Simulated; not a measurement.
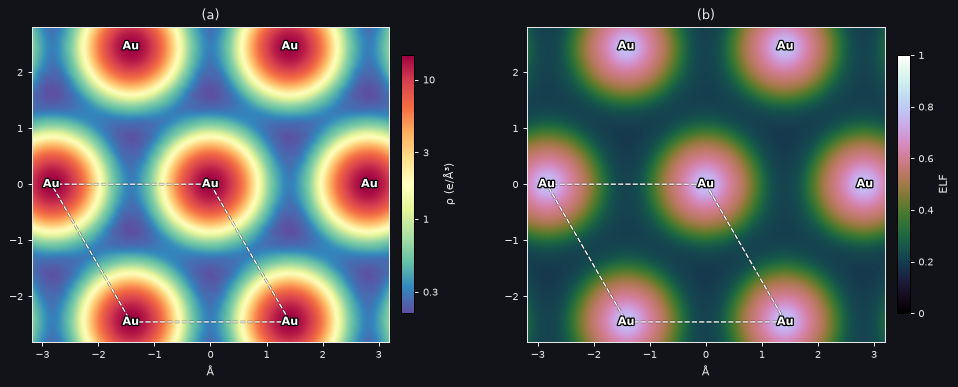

Au. (a) valence pseudo-density; (b) electron localisation function on the (001) plane of the conventional cell.

Space group P6₃/mmc.

Theory: DFT LDA, scalar-relativistic, plane waves, PAW.

Core electrons are frozen (PAW), and the valence fields are smoothed inside the atomic spheres.

```cif
data_structure
_symmetry_space_group_name_H-M 'P 1'
_symmetry_Int_Tables_number 1
_cell_length_a 2.8387
_cell_length_b 2.8387
_cell_length_c 4.7533
_cell_angle_alpha 90.000
_cell_angle_beta 90.000
_cell_angle_gamma 120.000
_cell_volume 33.17
loop_
_atom_site_label
_atom_site_type_symbol
_atom_site_fract_x
_atom_site_fract_y
_atom_site_fract_z
_atom_site_occupancy
Au1 Au 0.33333 0.66667 0.75000 1
Au2 Au 0.66667 0.33333 0.25000 1
```

Question: What do the fields say about this system?

Answer:
- The plane passes through Au nuclei.
- Au–Au (2.84 Å): the density is about 0.31 e/Å³ at the midpoint; the ELF is about 0.20 at the midpoint; no shared electron pair shows on this line.
- Between the atoms the lowest density in this plane is 0.21 e/Å³.
- The features right at Au lie inside the PAW spheres, where the map follows smoothed inner orbitals and isn't to be read closely.

Question: Does the calculation make it a metal, or give it a gap?

Answer: It is metallic or semimetallic at this level of theory: no gap opens.

Run time: the LDA cell relaxation behind this (2 atoms in its input) needed 46 s (wall time) on one thread of Arm Neoverse V1, with a peak memory of 0.4 GiB. The command was `dft run input.yaml --threads 1 --pin off --max-ram 3072MiB --backend cpu --events-out ev --progress --plain --runs-dir out`. The host was shared, so the time is rough. The program was a development build.
